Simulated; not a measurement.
# Monolayer Al2ZnS4: surface electronic structure, part 3 of 3

Wanted: the bands by layer, the work function or ionisation potential, and valence spectra of monolayer Al2ZnS4.

DFT, PBEsol, plane-wave PAW, default files, scalar-relativistic.

So far, work function, upper face (eV): step 3 (relaxation) 3.33.

### Step 4. Bands by layer (continued)

Regions along c: top from 14.5 to 20.5 Å, middle from 11.0 to 13.0 Å, bottom from 3.5 to 9.5 Å.

States with weight above 0.08 nearest the zero at K of the zone, within the window kept, -8.0 to 3.6 eV (levels that the program groups as degenerate share a row):

```csv
E (eV),"weight, total","weight, top","weight, middle","weight, bottom"
-4.95,1.00,0.06,0.28,0.04
-4.31,1.00,0.45,0.09,0.35
-4.02,1.00,0.13,0.35,0.04
-3.15,1.00,0.00,0.02,0.96
-2.58,1.00,0.06,0.24,0.26
-0.65,1.00,0.00,0.01,0.96
0.78,1.00,0.53,0.20,0.01
2.20,1.00,0.71,0.11,0.01
3.18,1.00,0.32,0.26,0.03
3.30,1.00,0.40,0.24,0.12
```

States with weight above 0.08 nearest the zero at Γ of the zone, within the window kept, -8.0 to 3.6 eV (levels that the program groups as degenerate share a row):

```
E (eV)  weight, total  weight, top  weight, middle  weight, bottom
 -3.76           1.00         0.22            0.24            0.28
 -3.24           2.00         0.07            0.74            0.01
 -2.74           2.00         0.03            0.84            0.02
 -1.26           1.00         0.07            0.12            0.66
  0.10           1.00         0.85            0.06            0.03
  0.17           2.00         0.00            0.01            1.99
  1.43           1.00         0.15            0.44            0.06
  1.84           1.00         0.04            0.49            0.01
  2.56           2.00         1.74            0.17            0.00
  2.84           1.00         0.72            0.05            0.00
```

States with weight above 0.08 nearest the zero at M of the zone, within the window kept, -8.0 to 3.6 eV (levels that the program groups as degenerate share a row):

```
E (eV)  weight, total  weight, top  weight, middle  weight, bottom
 -4.61           1.00         0.05            0.48            0.01
 -4.30           1.00         0.55            0.16            0.05
 -3.11           1.00         0.04            0.28            0.32
 -2.93           1.00         0.03            0.29            0.02
 -1.37           1.00         0.00            0.01            0.97
 -0.86           1.00         0.04            0.04            0.84
 -0.11           1.00         0.83            0.05            0.06
  0.46           1.00         0.20            0.43            0.04
  1.45           1.00         0.60            0.14            0.03
  2.87           1.00         0.26            0.30            0.08
```

The largest force component on a free atom is 0.092 eV/Å. The relaxation held a dispersion term that this run leaves out, so the two needn't agree; the term doesn't enter the levels. The work function differs by 0.11 eV from that of the relaxation's coarser mesh, a measure of the mesh error. At the Fermi level the DOS is 0.90 states/eV a cell, and on the broadened curves S 3p holds 42 % of the total there.

### Step 5. Maps in the surface zone

Analysers record intensity over the zone at fixed energy, so the same weights are taken on a square grid of wave vectors.

The input, input.yaml:

```yaml
crystal:
  lattice:
    - [3.684873572, 0.0, 0.0]
    - [-1.842436786, 3.191194123, 0.0]
    - [0.0, 0.0, 23.9971466328]
  atoms:
    - { symbol: S, position: [0.0, 0.0, 0.6847307909] }
    - { symbol: Al, position: [0.6666666667, 0.3333333333, 0.6467308386] }
    - { symbol: S, position: [0.6666666667, 0.3333333333, 0.5550948259] }
    - { symbol: Al, position: [0.3333333333, 0.6666666667, 0.4967847335] }
    - { symbol: S, position: [0.0, 0.0, 0.4513760484] }
    - { symbol: Zn, position: [0.0, 0.0, 0.3447139876] }
    - { symbol: S, position: [0.6666666667, 0.3333333333, 0.319322757] }
kpoints:
  mp_grid: { grid: [12, 12, 1] }
scf:
  occupations: { method: fermi_dirac, width: 0.02 }
  n_extra_bands: 8
hamiltonian:
  xc: pbesol
  pseudopotentials: { kind: paw }
output:
  forces: true
  write_potential: true
  volumetric_format: []
  eigenstates:
    kpoints:
      - [0.2839252, -0.2621016, 0.0]
      - [0.3435981, -0.291938, 0.0]
      - [0.403271, -0.3217745, 0.0]
      - [0.4629439, -0.3516109, 0.0]
      - [-0.4773832, -0.3814474, 0.0]
      - [-0.4177103, -0.4112838, 0.0]
      # [... 161 more points ...]
      - [-0.0596729, 0.0298364, 0.0]
      - [0.0, 0.0, 0.0]
    e_range: [-3.0, 1.5]
    unfold:
      supercell_matrix: [[1, 0, 0], [0, 1, 0], [0, 0, 1]]
      layers:
        axis: 3
        edges: [0.145851, 0.396471, 0.458033, 0.541967, 0.603529, 0.854149]
efield:
  axis: 3
  dipole_correction: true
```

Started as:

```sh
$ dft run input.yaml --threads 2 --pin off --max-ram 4096MiB --backend cpu --events-out ev --progress --plain --runs-dir out
```

Numbers of over 12 decimals in the logs are rounded to 6 here.

Log:

```text
[...]
Crystal: 7 atoms, lattice volume = 282.186 Å³
Basis set: ecut = 420 eV, 5517 PW (Γ), exchange–correlation on 50×50×324 points (8 copies of the dense FFT grid, shifted against one another)
Bands: 29, of which v1, the nominal top of the filled ones, is band 21 counted from 1 (20 counted from 0)
Symmetry: 6 space group operations
[...]
k-points: 19 of 144 (time reversal used)
[...]
SCF iter   1: F=—  HF=-7875.861971 eV  |F-HF|=—  |Δ(HF+E_count)|=         —  Δρ=3.60e-3  dr2=9.69e-1  ethr=1.77e-3  p=0.161 e·Å  D=1.03e-1 V/Å  ΔV_dip=-2.47 eV  dr2_dipole=5.33e-1  V_vac-E_F(+/−)=3.72/6.20 eV  ⟨swp⟩=10.5  Hψ=3689  notcnv=0  defer=4
[...]
SCF iter  15: F=-7875.744472 eV  HF=-7875.744472 eV  |F-HF|=1.62e-8  |Δ(HF+E_count)|=  7.79e-10  Δρ=6.39e-7  dr2=1.24e-8  ethr=2.38e-10  p=0.219 e·Å  D=1.40e-1 V/Å  ΔV_dip=-3.37 eV  dr2_dipole=6.29e-9  V_vac-E_F(+/−)=3.22/6.59 eV  ⟨swp⟩=21.2  Hψ=4618  notcnv=0
SCF 1 converged in 15 iterations: F = -7875.744472 eV  dr2 = 1.24e-8
[...]
SCF converged after 15 iterations
Free energy (F): -7875.744472 eV
[...]
Internal energy: -7875.742777 eV  (E = F + TS)
E sigma→0 (E₀):  -7875.743625 eV
Entropy (-TS):   -0.001695 eV (-0.242 meV/atom)
Fermi energy:    0.832149 eV
Dipole field:    D = 0.140361 V/Å  (p = 0.218888 e·Å, saw-weighted, corrected)
Work function:   Φ+ = 3.2236 eV   Φ− = 6.5919 eV
[...]
--- Forces (eV/Å), atoms counted from 1 ---
  atom   1  S      0.00000000     0.00000000     0.09097857
  atom   2  Al    -0.00000000    -0.00000000     0.01335408
  atom   3  S      0.00000000     0.00000000     0.06057587
  atom   4  Al     0.00000000     0.00000000    -0.03498981
  atom   5  S      0.00000000    -0.00000000     0.00285991
  atom   6  Zn     0.00000000     0.00000000    -0.09245495
  atom   7  S      0.00000000    -0.00000000    -0.04032820
  max |Σ_I F_I| component: 4.53e-6 eV/Å
--- Band table (eV; the first three rows and the last of 19) ---
  k-point 0: bands = [... 17 lower, -1.9073, -0.4324, 0.9326, 0.9968, 0.9968, 2.2654, 2.6720, 3.3881, ... 4 higher]
  k-point 1: bands = [... 17 lower, -1.8450, -0.3576, 0.5239, 0.8701, 1.2912, 2.5433, 2.9416, 3.2077, ... 4 higher]
  k-point 2: bands = [... 17 lower, -1.8153, -0.4655, -0.2404, 0.5491, 1.7595, 2.5518, 2.9841, 3.8293, ... 4 higher]
  k-point 18: bands = [... 17 lower, -3.1854, -2.3170, -1.7437, 0.1790, 1.6082, 3.0283, 4.0156, 4.1345, ... 4 higher]
```

Wall time 71 s (2 threads of Arm Neoverse V2, shared host); peak memory 0.96 GiB.

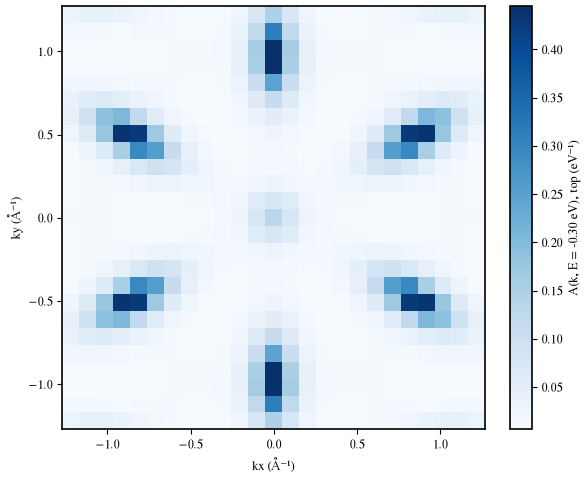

A(k, E = -0.30 eV), top over kx and ky. Zero: Fermi level; centre [0, 0, 0]; axes [1, 0, 0], [0, 1, 0].

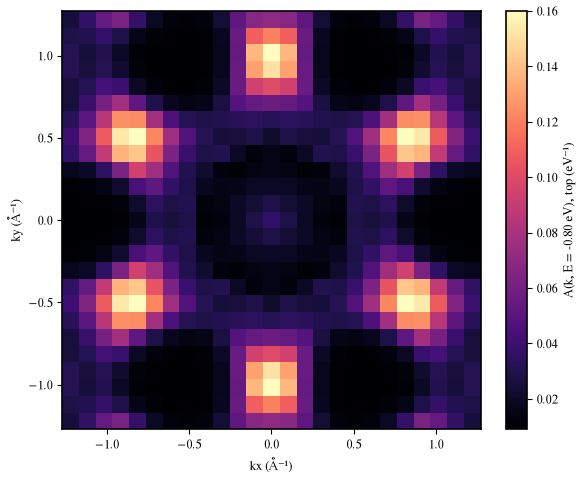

A(k, E = -0.80 eV), top over kx and ky. Zero: Fermi level; centre [0, 0, 0]; axes [1, 0, 0], [0, 1, 0].

In the map at -0.30 eV the intensity peaks 1.02 Å⁻¹ from the map's centre (the map runs past the first zone), and 9 % of the points pass 30 % of that peak; the grid step of 0.10 Å⁻¹ is coarse against sharp contours.

### Step 6. Another try

In this try the input is made faulty on purpose, to show what that does.

This step: DFT, PBEsol, plane-wave PAW, default files, scalar-relativistic; changed: scf.occupations = {"method": "fixed"}, scf.max_iter = 50.

input.yaml, the sections that differ from step 5:

```yaml
scf:
  occupations: { method: fixed }
  n_extra_bands: 8
  max_iter: 50
output:
  forces: true
  write_potential: true
  volumetric_format: []
  dos:
    projected: true
    de: 0.05
    e_range: [-30, 12]
    method: { smearing: { sigma: 0.12, scheme: gaussian } }
# crystal, kpoints, hamiltonian, efield: as in step 5
```

Log:

```text
scf.n_extra_bands = 8 over 21 filled bands (N_el = 42.0): the run solves 29 bands
Engine: dft, aarch64-unknown-linux-gnu
Pseudopotentials: kind: paw
Pseudopotential: S, paw, valence charge 6, recommended cutoff 420 eV (normal), S.paw
Pseudopotential: Al, paw, valence charge 3, recommended cutoff 420 eV (normal), Al.paw
Pseudopotential: Zn, paw, valence charge 12, recommended cutoff 420 eV (normal), Zn.paw
Functional definition: PBEsol
  exchange = pbesol_x
  correlation = pbesol_c
Crystal: 7 atoms, lattice volume = 282.186 Å³
Basis set: ecut = 420 eV, 5517 PW (Γ), exchange–correlation on 50×50×324 points (8 copies of the dense FFT grid, shifted against one another)
Bands: 29, of which v1, the nominal top of the filled ones, is band 21 counted from 1 (20 counted from 0)
Symmetry: 6 space group operations
Space group: P3m1 (ITA 156), of the structure as read, at distance tolerance 6.6e-5 Å
k-points: 19 of 144 (time reversal used)
Non-local potential: S, projectors of the file, l = 0: 2, l = 1: 2, l = 2: 2
Non-local potential: Al, projectors of the file, l = 0: 2, l = 1: 2, l = 2: 1
Non-local potential: Zn, projectors of the file, l = 0: 2, l = 1: 2, l = 2: 3, l = 3: 1
PAW form: soft (Blöchl's): semilocal exchange-correlation on the pseudo side does not see the compensation charge
PAW frozen core: S, regenerated for the run's functional, and the local potential with it (the file was generated under x = pbe(κ = 0.804, μ = 0.219515), c = pbe(β = 0.066725))
PAW frozen core: Al, regenerated for the run's functional, and the local potential with it (the file was generated under x = pbe(κ = 0.804, μ = 0.219515), c = pbe(β = 0.066725))
PAW frozen core: Zn, regenerated for the run's functional, and the local potential with it (the file was generated under x = pbe(κ = 0.804, μ = 0.219515), c = pbe(β = 0.066725))
PAW one-centre angular grid: S, 110 points (default); XC on 64 Gauss nodes
PAW one-centre angular grid: Al, 110 points (default); XC on 64 Gauss nodes
PAW one-centre angular grid: Zn, 590 points (default); XC on 64 Gauss nodes
Initial density: superposition of atomic densities (neutral atoms: chi_scale 0, normalization atom), corrected by the library's trained network
Initial wavefunctions: pseudopotential atomic-orbital guess
Functional: x = pbesol(κ = 0.804, μ = 0.123457), c = pbesol(β = 0.046)
SCF iter   1: F=—  HF=-7875.862333 eV  |F-HF|=—  |Δ(HF+E_count)|=         —  Δρ=3.59e-3  dr2=9.63e-1  ethr=1.77e-3  p=0.161 e·Å  D=1.03e-1 V/Å  ΔV_dip=-2.47 eV  dr2_dipole=5.29e-1  V_vac-E_F(+/−)=4.00/6.48 eV  ⟨swp⟩=6.1  Hψ=2618  notcnv=0  defer=111
[...]
SCF iter   6: F=—  HF=-7875.720990 eV  |F-HF|=—  |Δ(HF+E_count)|=   1.18e-2  Δρ=1.43e-3  dr2=1.73e-1  ethr=5.93e-4  p=0.223 e·Å  D=1.43e-1 V/Å  ΔV_dip=-3.43 eV  dr2_dipole=1.05e-1  V_vac-E_F(+/−)=2.93/6.36 eV  ⟨swp⟩=1.0  Hψ=703  notcnv=0  defer=92  κ⁻¹=3.1e-7(r=5)
SCF iter   7: F=—  HF=-7875.716431 eV  |F-HF|=—  |Δ(HF+E_count)|=   4.56e-3  Δρ=1.31e-3  dr2=1.44e-1  ethr=4.12e-4  p=0.227 e·Å  D=1.46e-1 V/Å  ΔV_dip=-3.50 eV  dr2_dipole=8.69e-2  V_vac-E_F(+/−)=2.86/6.35 eV  ⟨swp⟩=1.0  Hψ=494  notcnv=0  defer=75  κ⁻¹=2.4e-8(r=6)
SCF iter   8: F=—  HF=-7875.712647 eV  |F-HF|=—  |Δ(HF+E_count)|=   3.78e-3  Δρ=1.68e-3  dr2=1.45e-1  ethr=3.42e-4  p=0.252 e·Å  D=1.61e-1 V/Å  ΔV_dip=-3.87 eV  dr2_dipole=8.83e-2  V_vac-E_F(+/−)=2.46/6.33 eV  ⟨swp⟩=1.6  Hψ=510  notcnv=0  defer=107  κ⁻¹=2.4e-8(r=7)
SCF iter   9: F=—  HF=-7875.721269 eV  |F-HF|=—  |Δ(HF+E_count)|=   8.62e-3  Δρ=1.99e-3  dr2=2.80e-1  ethr=3.42e-4  p=0.259 e·Å  D=1.66e-1 V/Å  ΔV_dip=-3.98 eV  dr2_dipole=1.73e-1  V_vac-E_F(+/−)=2.35/6.33 eV  ⟨swp⟩=1.0  Hψ=703  notcnv=0  defer=104  κ⁻¹=5.4e-9(r=8)
[...]
SCF iter  44: F=—  HF=-7875.704323 eV  |F-HF|=—  |Δ(HF+E_count)|=   1.87e-4  Δρ=1.08e-3  dr2=6.67e-2  ethr=1.08e-4  p=0.242 e·Å  D=1.55e-1 V/Å  ΔV_dip=-3.72 eV  dr2_dipole=4.04e-2  V_vac-E_F(+/−)=2.64/6.36 eV  ⟨swp⟩=1.0  Hψ=500  notcnv=0  defer=55  κ⁻¹=4.7e-14(r=8)
SCF iter  45: F=—  HF=-7875.704288 eV  |F-HF|=—  |Δ(HF+E_count)|=   3.45e-5  Δρ=1.08e-3  dr2=6.64e-2  ethr=1.08e-4  p=0.242 e·Å  D=1.55e-1 V/Å  ΔV_dip=-3.72 eV  dr2_dipole=4.02e-2  V_vac-E_F(+/−)=2.64/6.36 eV  ⟨swp⟩=1.0  Hψ=500  notcnv=0  defer=55  κ⁻¹=3.3e-14(r=8)
SCF iter  46: F=—  HF=-7875.704281 eV  |F-HF|=—  |Δ(HF+E_count)|=   7.53e-6  Δρ=1.07e-3  dr2=6.63e-2  ethr=1.08e-4  p=0.242 e·Å  D=1.55e-1 V/Å  ΔV_dip=-3.72 eV  dr2_dipole=4.02e-2  V_vac-E_F(+/−)=2.64/6.36 eV  ⟨swp⟩=1.0  Hψ=500  notcnv=0  defer=55  κ⁻¹=8.5e-14(r=8)
SCF iter  47: F=—  HF=-7875.704273 eV  |F-HF|=—  |Δ(HF+E_count)|=   7.66e-6  Δρ=1.07e-3  dr2=6.55e-2  ethr=1.08e-4  p=0.242 e·Å  D=1.55e-1 V/Å  ΔV_dip=-3.72 eV  dr2_dipole=3.97e-2  V_vac-E_F(+/−)=2.64/6.36 eV  ⟨swp⟩=1.0  Hψ=500  notcnv=0  defer=55  κ⁻¹=8.2e-14(r=8)
SCF iter  48: F=—  HF=-7875.704355 eV  |F-HF|=—  |Δ(HF+E_count)|=   8.20e-5  Δρ=8.90e-4  dr2=4.55e-2  ethr=1.08e-4  p=0.242 e·Å  D=1.55e-1 V/Å  ΔV_dip=-3.72 eV  dr2_dipole=2.76e-2  V_vac-E_F(+/−)=2.64/6.36 eV  ⟨swp⟩=15.4  Hψ=3041  notcnv=0  κ⁻¹=3.3e-13(r=8)
SCF iter  49: F=—  HF=-7875.704354 eV  |F-HF|=—  |Δ(HF+E_count)|=   7.45e-7  Δρ=8.90e-4  dr2=4.55e-2  ethr=1.08e-4  p=0.242 e·Å  D=1.55e-1 V/Å  ΔV_dip=-3.72 eV  dr2_dipole=2.76e-2  V_vac-E_F(+/−)=2.64/6.36 eV  ⟨swp⟩=1.0  Hψ=1127  notcnv=0  κ⁻¹=2.7e-13(r=8)
SCF iter  50: F=—  HF=-7875.704354 eV  |F-HF|=—  |Δ(HF+E_count)|=   9.99e-8  Δρ=8.90e-4  dr2=4.55e-2  ethr=1.08e-4  p=0.242 e·Å  D=1.55e-1 V/Å  ΔV_dip=-3.72 eV  dr2_dipole=2.76e-2  V_vac-E_F(+/−)=2.64/6.36 eV  ⟨swp⟩=1.0  Hψ=1127  notcnv=0  κ⁻¹=5.0e-14(r=8)
Error: did not converge after 50 iterations: dr2 = 4.55e-2 (threshold 1.00e-7), under the density mixer `broyden`, the choice of which `scf.mixing.algorithm: auto` left to the run (type `scf.mixing.algorithm: broyden` to keep it); at k-index 0, counted from 0 in this SCF's own list of k-points, the highest band that the last eigensolve's fill by count filled, 1.242964 eV, and the lowest that it left empty, 1.242964 e [...]
```

Wall time 16 s (2 threads); peak memory 0.47 GiB.

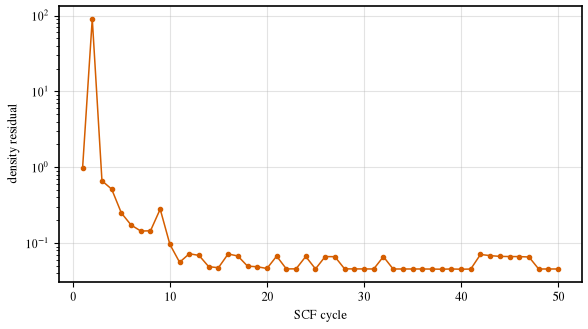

Residual by cycle in this run.

No converged result was reached; the numbers in the log don't describe the system.

After 50 cycles the residual stands at 0.045, against 0.066 at cycle 26 and a least value of 0.045. The cap of 50 cycles in the input ended the loop.

The program's message: “Error: did not converge after 50 iterations: dr2 = 4.55e-2 (threshold 1.00e-7), under the density mixer `broyden`, the choice of which `scf.mixing.algorithm: auto` left to the run (type `scf.mixing.al …”

The fault put into the input: fixed occupations whatever the gap (scf.occupations = {"method": "fixed"}).

### Step 7. Summary of results

```
work function : 3.22 eV (other face 6.59 eV)
```

What this shows: The Fermi level of monolayer Al2ZnS4 lies 3.22 eV (other face 6.59 eV) below the vacuum. At 1486.7 eV the valence spectrum has its highest listed peak within 13 eV at 6.0 eV (Zn 3d). The shell named is the one with most of the intensity, cross sections included, not always the one with most states there. In the main run, from 1486.7 eV towards hard X-rays the S 3s share grows by 40 points, as its cross section falls more slowly with photon energy than those of the shells it gains on. The structure comes from a computed Materials Project entry, not from a measurement. The in-plane lattice is the parent's, not this functional's own. Semilocal functionals put filled localised shells such as Zn 3d too near the top of the filled states. Small or evenly spaced maxima in the DOS and spectra can be ripples of the k-mesh.

[Logs are printed without paths, hosts, clocks, repeated set-up lines and the standing remarks that a program may print on its own settings, such as how far it seeks lower states.]

[Hosts, paths, dates, database ids (printed as entryN), source tags and the programs' standing remarks are cut or masked in the printed files.]

[Maps of the electrostatic potential energy from the program leave out the sawtooth potential of an applied field or a dipole correction, so their vacuum need not be flat; work functions include it.]
